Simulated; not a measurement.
Run report: LaI, single-point calculation

LaI (4 atoms in the cell), computed with DFT, PBEsol, plane waves, PAW, spin-orbit coupling, Ueff = 8 eV on La f.

The structure derives from an entry of the Crystallography Open Database. Figures and captions count atoms from 1; the log counts them from 0 in places.

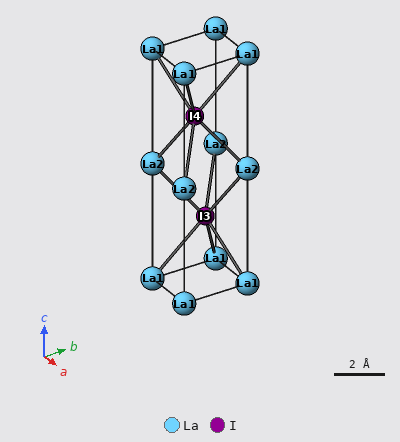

The input geometry (ball-and-stick view of the cell of the calculation, seen slightly off an axis; atoms are numbered from 1 in the order of the input). Near neighbours in the crystal (not all of them lie inside the picture): La has 6 I at 3.32 Å; I has 6 La at 3.32 Å.

### Summary

| quantity | value |
| --- | --- |
| outcome | converged |
| space group (tolerance 0.01 Å) | P6₃/mmc (194) |
| electrons treated | 56 |
| free energy | −27207.4445 eV |
| Fermi energy | 12.257 eV |
| net moment of the cell | 0.00 μB |
| integrated absolute moment | 0.00 μB |
| pressure | −0.38 GPa |
| largest force (length of the vector) | under 0.001 eV/Å |
| hardware | 8 threads of Intel Xeon (Granite Rapids), 32 GiB of memory available, shared host |
| wall time | 12 s (CPU time 91 s) |
| peak memory | 2.4 GiB |

### Notes

Settings chosen away from the usual ones: hamiltonian.hubbard = {"sites": [{"species": "La", "l": "f", "u_eff": 8.0}], "double_counting": "fll"}, accuracy = "low". These settings are looser than, or depart from, a standard set-up, so the numbers are not reference values for this system. The input asks for low accuracy.

### The input
```yaml
crystal:
  lattice:
    - [3.9292016309, -7.886745212179e-11, 0.0]
    - [-1.964600815382, 3.40278842899, 0.0]
    - [0.0, 0.0, 9.7120008381]
  atoms:
    - { symbol: La, position: [0.0, 0.0, 0.0] }
    - { symbol: La, position: [0.0, 0.0, 0.5] }
    - { symbol: I, position: [0.3333333333333, 0.6666666666667, 0.25] }
    - { symbol: I, position: [0.6666666666667, 0.3333333333333, 0.75] }
basis:
  ecutwfc: 420
  ecutrho_ratio: 4
kpoints:
  mp_grid: { grid: [8, 8, 4] }
hamiltonian:
  xc: pbesol
  hubbard: { sites: [{ species: La, l: f, u_eff: 8.0 }], double_counting: fll }
scf:
  occupations: { method: gaussian, width: 0.05 }
output:
  forces: true
  stress: true
  write_density: true
  write_potential: true
  elf: true
  volumetric_format: npy
magnetization:
  noncollinear: true
  spin_orbit: true
accuracy: low
```

Launch command:
```bash
dft run input.yaml --threads 8 --pin off --max-ram 15360MiB --backend cpu --events-out ev --progress --plain --runs-dir out
```

### Log
```
La: projections on atomic orbitals take those of the free atom [Kr 4d10] 4f0 5s2 5p6 5d1 6s2, of charge +0.00 (hamiltonian.pseudopotentials.projection_atoms); the dataset's partial waves leave at most 8.5e-6 of an orbital's norm unspanned inside its sphere
I: projections on atomic orbitals take those of the free atom [Kr] 4d10 5s2 5p5, of charge +0.00 (hamiltonian.pseudopotentials.projection_atoms); the dataset's partial waves leave at most 1.7e-7 of an orbital's norm unspanned inside its sphere
Engine: dft, x86_64-unknown-linux-gnu
Pseudopotentials: kind: paw_fr
Pseudopotential: La, paw_fr, valence charge 11, recommended cutoff 420 eV (normal), La.paw#standard-fr
Pseudopotential: I, paw_fr, valence charge 17, recommended cutoff 420 eV (normal), I.paw#standard-fr
Functional definition: PBEsol
  exchange = pbesol_x
  correlation = pbesol_c
non-collinear run that drives no moment, with spin-orbit: no starting moment large enough to seed its density (crystal.atoms[].spin), no starting occupations that ask for one, no magnetisation constraint and no magnetic field, so the semilocal B_xc is pinned to zero
Crystal: 4 atoms, lattice volume = 129.852 Å³
Basis set: ecut = 420 eV, 2553 PW (Γ), exchange–correlation on 54×54×144 points (8 copies of the dense FFT grid, shifted against one another)
Bands: 68, of which v1, the nominal top of the filled ones, is band 56 counted from 1 (55 counted from 0)
Symmetry: 24 space group operations + 24 with time reversal
Magnetic group: BNS 194.264 (UNI 1494), of the structure as read, at distance tolerance 5.1e-5 Å
k-points: 30 of 256
Projection manifold: j_resolved (fully-relativistic pseudo-atomic orbitals)
Non-local potential: La, projectors of the file, l = 0: 3, l = 1: 4, l = 2: 4, l = 3: 6
Non-local potential: I, projectors of the file, l = 0: 2, l = 1: 4, l = 2: 4, l = 3: 4
PAW form: soft (Blöchl's): semilocal exchange-correlation on the pseudo side does not see the compensation charge
PAW frozen core: La, regenerated for the run's functional, and the local potential with it (the file was generated under x = pbe(κ = 0.804, μ = 0.2195149727645171), c = pbe(β = 0.06672455060314922))
PAW frozen core: I, regenerated for the run's functional, and the local potential with it (the file was generated under x = pbe(κ = 0.804, μ = 0.2195149727645171), c = pbe(β = 0.06672455060314922))
PAW one-centre angular grid: La, 590 points (default); XC on 64 Gauss nodes
PAW one-centre angular grid: I, 590 points (default); XC on 64 Gauss nodes
Initial density: superposition of atomic densities (chi_scale 0.1, normalization cell, long waves kept (reshape's long-wave potential 0.00 eV rms))
Initial wavefunctions: pseudopotential atomic-orbital guess
Functional: x = pbesol(κ = 0.804, μ = 0.12345679012345678), c = pbesol(β = 0.046)
SCF iter   1: F=—  HF=-27215.450189 eV  |F-HF|=—  |Δ(HF+E_count)|=         —  Δρ=7.79e-2  dr2=2.98e1  dr2_m=0.00e0 (ungated)  ethr=3.10e-3  |M|=0.00e0 ∫|m|=0.00e0 μB  |m|>n=0.0e0 m-floor=0.0e0 τ_xc=0.0e0  β_m=0.30  ⟨swp⟩=9.1  Hψ=11372  notcnv=0  defer=4
preconditioner: auto → Kerker (q_TF=auto, 2.371 Å⁻¹)  [metal: Δε(μ)=0.050 eV  Ē_g=5.694 eV  σ=0.050 eV  W_gap=0.46  n_scr=36 (ndim 8)  ℏωp=14.6 eV  f_vac=0.000  D(μ)=0.96/eV (n_scr^D=2)]
spin=Noncollinear: Kerker preconditioning applied to the charge; magnetization (m_x, m_y, m_z) channels mix plain (no charge-response kernel on spin).
SCF iter   2: F=—  HF=-27211.567770 eV  |F-HF|=—  |Δ(HF+E_count)|=    3.88e0  Δρ=5.21e-2  dr2=1.39e1  dr2_m=0.00e0 (ungated)  ethr=3.10e-3  |M|=0.00e0 ∫|m|=0.00e0 μB  |m|>n=0.0e0 m-floor=0.0e0 τ_xc=0.0e0  β_m=0.59  ⟨swp⟩=4.4  Hψ=5052  notcnv=0  defer=162
SCF iter   3: F=—  HF=-27207.861309 eV  |F-HF|=—  |Δ(HF+E_count)|=    3.71e0  Δρ=1.41e-2  dr2=1.25e0  dr2_m=0.00e0 (ungated)  ethr=3.10e-3  |M|=0.00e0 ∫|m|=0.00e0 μB  |m|>n=0.0e0 m-floor=0.0e0 τ_xc=0.0e0  β_m=0.75  ⟨swp⟩=6.4  Hψ=5313  notcnv=0  defer=162
SCF iter   4: F=—  HF=-27207.468347 eV  |F-HF|=—  |Δ(HF+E_count)|=   3.93e-1  Δρ=5.81e-3  dr2=7.85e-2  dr2_m=0.00e0 (ungated)  ethr=2.23e-3  |M|=0.00e0 ∫|m|=0.00e0 μB  |m|>n=0.0e0 m-floor=0.0e0 τ_xc=0.0e0  β_m=0.87  ⟨swp⟩=4.6  Hψ=3563  notcnv=0  defer=166
SCF iter   5: F=—  HF=-27207.446077 eV  |F-HF|=—  |Δ(HF+E_count)|=   2.23e-2  Δρ=1.45e-3  dr2=7.36e-3  dr2_m=0.00e0 (ungated)  ethr=1.40e-4  |M|=0.00e0 ∫|m|=0.00e0 μB  |m|>n=0.0e0 m-floor=0.0e0 τ_xc=0.0e0  β_m=0.93  ⟨swp⟩=3.3  Hψ=3300  notcnv=0  defer=166
SCF iter   6: F=—  HF=-27207.444380 eV  |F-HF|=—  |Δ(HF+E_count)|=   1.70e-3  Δρ=4.05e-4  dr2=3.20e-4  dr2_m=0.00e0 (ungated)  ethr=1.31e-5  |M|=0.00e0 ∫|m|=0.00e0 μB  |m|>n=0.0e0 m-floor=0.0e0 τ_xc=0.0e0  β_m=0.96  ⟨swp⟩=2.7  Hψ=3124  notcnv=0  defer=166
SCF iter   7: F=—  HF=-27207.444395 eV  |F-HF|=—  |Δ(HF+E_count)|=   1.57e-5  Δρ=1.22e-4  dr2=2.52e-5  dr2_m=0.00e0 (ungated)  ethr=5.71e-7  |M|=0.00e0 ∫|m|=0.00e0 μB  |m|>n=0.0e0 m-floor=0.0e0 τ_xc=0.0e0  β_m=0.98  ⟨swp⟩=2.7  Hψ=3345  notcnv=0  defer=166
SCF iter   8: F=—  HF=-27207.444451 eV  |F-HF|=—  |Δ(HF+E_count)|=   5.55e-5  Δρ=2.76e-5  dr2=1.42e-6  dr2_m=0.00e0 (ungated)  ethr=4.51e-8  |M|=0.00e0 ∫|m|=0.00e0 μB  |m|>n=0.0e0 m-floor=0.0e0 τ_xc=0.0e0  β_m=0.99  ⟨swp⟩=2.9  Hψ=4098  notcnv=0  defer=166
SCF iter   9: F=—  HF=-27207.444451 eV  |F-HF|=—  |Δ(HF+E_count)|=   2.33e-8  Δρ=8.72e-6  dr2=3.03e-7  dr2_m=0.00e0 (ungated)  ethr=2.53e-9  |M|=0.00e0 ∫|m|=0.00e0 μB  |m|>n=0.0e0 m-floor=0.0e0 τ_xc=0.0e0  β_m=1.00  ⟨swp⟩=2.2  Hψ=3555  notcnv=0  defer=166
SCF iter  10: F=-27207.444451 eV  HF=-27207.444451 eV  |F-HF|=2.20e-9  |Δ(HF+E_count)|=   8.52e-8  Δρ=1.96e-6  dr2=7.98e-9  dr2_m=0.00e0 (ungated)  ethr=1.79e-10  |M|=0.00e0 ∫|m|=0.00e0 μB  |m|>n=0.0e0 m-floor=0.0e0 τ_xc=0.0e0  ⟨swp⟩=29.3  Hψ=21851  notcnv=0
SCF 1 converged in 10 iterations: F = -27207.444451 eV  dr2 = 7.98e-9
  greatest PAW one-centre occupation: 0.999 electrons in one spin orbital (limit 2), on the I atom at site 2 (counted from 0), in its partial waves of l = 2
```

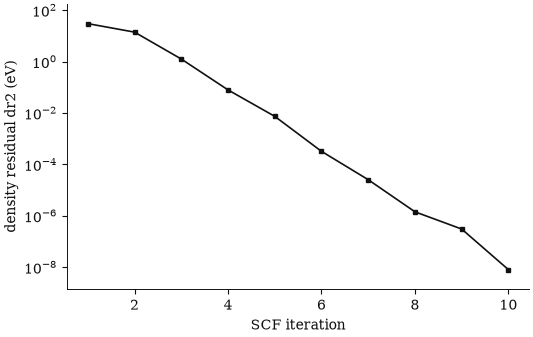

Convergence of the self-consistent field: density residual dr2 against the SCF iteration. The residual falls at every step.

```
SCF converged after 10 iterations
Magnetization: |M| = 0.0000 μB,  M = (+0.0000, +0.0000, +0.0000) μB
Absolute magnetization: 0.0000 μB (∫|m|)
  site 0: m = (+0.0000, +0.0000, +0.0000) μB, |m| = 0.0000 μB  (R = 1.37 Å)
  site 1: m = (+0.0000, +0.0000, +0.0000) μB, |m| = 0.0000 μB  (R = 1.37 Å)
  site 2: m = (+0.0000, +0.0000, +0.0000) μB, |m| = 0.0000 μB  (R = 1.37 Å)
  site 3: m = (+0.0000, +0.0000, +0.0000) μB, |m| = 0.0000 μB  (R = 1.37 Å)
Free energy (F): -27207.444451 eV
Harris-Foulkes:  -27207.444451 eV  (|F-HF|=2.20e-9)
Internal energy: -27207.441173 eV  (E = F + TS)
E sigma→0 (E₀):  -27207.442812 eV
Entropy (-TS):   -0.003278 eV (-0.819 meV/atom)
Fermi energy:    12.257140 eV
--- Per-component energies (eV) ---
  E_band       = -719.410095
  E_kinetic    = 769.004872
  E_local      = -4242.351529  (includes V_loc(G=0)·N_el)
  E_nonlocal   = 12.770845
  E_hartree    = 2130.041361
  E_xc         = -534.134104
  E_vxc        = -555.399778  (∫ρ·V_xc dr)
  E_hubbard    = 0.316161  (on-site DFT+U / exact-exchange correction)
  E_vhub       = 0.314946  (the Hubbard potential's part of the band-sum identity)
  E_paw        = -20145.081289  (= ΣΔE_a)
  E_vpaw       = -963.829924  (= ΣTr[D̂ρ^β])
  E_aug_tail   = 0.000023  (compensation charges beyond the density's cutoff)
  E_ewald      = -5199.180164
  E_core_change = 1.172652  (= ΣΔE_core)
  E_smearing   = -0.003278  (= −TS)
  E_closure    = -0.000000  (closes the sum)
  Σ components = -27207.444451   (vs F -27207.444451, Δ=0.00e0)
--- Hubbard shell moments (per corrected site; Tr N, ν in electrons; μ in μ_B) ---
  shell 0: Tr N=0.0397  μ_S=(+0.0000, +0.0000, +0.0000)  μ_L=(-0.0000, -0.0000, +0.0000)  μ=(-0.0000, -0.0000, +0.0000)  ν=0.0005 along (+0.000, +0.000, +1.000)
  shell 1: Tr N=0.0397  μ_S=(-0.0000, -0.0000, +0.0000)  μ_L=(-0.0000, +0.0000, +0.0000)  μ=(-0.0000, +0.0000, +0.0000)  ν=0.0005 along (-0.000, -0.000, +1.000)
--- Forces (eV/Å), atoms counted from 1 ---
  atom   1  La    -0.00000000     0.00000000     0.00000000
  atom   2  La     0.00000000     0.00000000    -0.00000000
  atom   3  I     -0.00000000     0.00000000     0.00000000
  atom   4  I      0.00000000    -0.00000000     0.00000000
  max |Σ_I F_I| component: 1.16e-18 eV/Å
--- Stress (GPa, compression-positive) ---
       -0.371224       0.000000       0.000000
        0.000000      -0.371224       0.000000
        0.000000       0.000000      -0.389060
  P = ⅓ Tr σ = -0.3772 GPa (-3.772 kbar)
--- Band table (eV; the first three rows and the last of 30) ---
  k-point 0: bands = ["-35.7274", "-35.7274", "-35.7272", "-35.7272", "-35.6988", "-35.6988", "-35.6987", "-35.6987", "-34.0138", "-34.0138", "-34.0136", "-34.0136", "-34.0038", "-34.0038", "-34.0036", "-34.0036", "-33.9767", "-33.9767", "-33.9766", "-33.9766", "-21.4556", "-21.4556", "-21.4506", "-21.4506", "-6.8581", "-6.8581", "-6.7066", "-6.7066", "-4.8293", "-4.8293", "-4.3789", "-4.3789", "-3.9461", "-3.9461", "-3.9344", "-3.9344", "-3.0237", "-3.0237", "-2.0039", "-2.0039", "5.7787", "5.7787", "7.3228", "7.3228", "8.3522", "8.3522", "8.9814", "8.9814", "8.9970", "8.9970", "9.6172", "9.6172", "10.0879", "10.0879", "11.9517", "11.9517", "12.7456", "12.7456", "12.8756", "12.8756", "13.3148", "13.3148", "13.3750", "13.3750", "13.4570", "13.4570", "14.5642", "14.5642"]
  k-point 1: bands = ["-35.7274", "-35.7274", "-35.7273", "-35.7273", "-35.6988", "-35.6988", "-35.6987", "-35.6987", "-34.0138", "-34.0138", "-34.0136", "-34.0136", "-34.0038", "-34.0038", "-34.0036", "-34.0036", "-33.9767", "-33.9767", "-33.9766", "-33.9766", "-21.4548", "-21.4548", "-21.4513", "-21.4513", "-6.8356", "-6.8356", "-6.7284", "-6.7284", "-4.7863", "-4.7863", "-4.4819", "-4.4819", "-3.9444", "-3.9444", "-3.9361", "-3.9361", "-2.8429", "-2.8429", "-2.1363", "-2.1363", "5.9690", "5.9690", "7.0389", "7.0389", "8.4189", "8.4189", "8.8358", "8.8358", "9.0710", "9.0710", "9.5035", "9.5035", "10.4164", "10.4164", "11.6624", "11.6624", "12.9275", "12.9275", "13.0362", "13.0362", "13.3297", "13.3297", "13.3955", "13.3955", "13.7288", "13.7288", "14.4692", "14.4692"]
  k-point 2: bands = ["-35.7273", "-35.7273", "-35.7273", "-35.7273", "-35.6987", "-35.6987", "-35.6987", "-35.6987", "-34.0137", "-34.0137", "-34.0137", "-34.0137", "-34.0037", "-34.0037", "-34.0037", "-34.0037", "-33.9767", "-33.9767", "-33.9767", "-33.9767", "-21.4531", "-21.4531", "-21.4531", "-21.4531", "-6.7817", "-6.7817", "-6.7817", "-6.7817", "-4.6601", "-4.6601", "-4.6601", "-4.6601", "-3.9403", "-3.9403", "-3.9403", "-3.9403", "-2.4693", "-2.4693", "-2.4693", "-2.4693", "6.4623", "6.4623", "6.4623", "6.4623", "8.5997", "8.5997", "8.5997", "8.5997", "9.2685", "9.2685", "9.2685", "9.2685", "11.0482", "11.0482", "11.0482", "11.0482", "13.2419", "13.2419", "13.2419", "13.2419", "13.3248", "13.3248", "13.3248", "13.3248", "14.3481", "14.3481", "14.3481", "14.3481"]
  k-point 29: bands = ["-35.7273", "-35.7273", "-35.7272", "-35.7272", "-35.6980", "-35.6980", "-35.6980", "-35.6980", "-34.0133", "-34.0133", "-34.0133", "-34.0133", "-34.0039", "-34.0039", "-34.0039", "-34.0039", "-33.9755", "-33.9755", "-33.9754", "-33.9754", "-21.3669", "-21.3669", "-21.3669", "-21.3669", "-6.9337", "-6.9337", "-6.9130", "-6.9130", "-4.6953", "-4.6953", "-4.6235", "-4.6235", "-4.4782", "-4.4782", "-4.4675", "-4.4675", "-2.1444", "-2.1444", "-2.0520", "-2.0520", "5.9612", "5.9612", "6.1006", "6.1006", "6.7040", "6.7040", "6.9072", "6.9072", "7.3764", "7.3764", "7.4568", "7.4568", "11.9191", "11.9191", "12.0172", "12.0172", "13.2547", "13.2547", "13.2912", "13.2912", "13.6818", "13.6818", "13.7622", "13.7622", "14.6480", "14.6480", "14.7152", "14.7152"]
Occupation matrices written to [file]
```
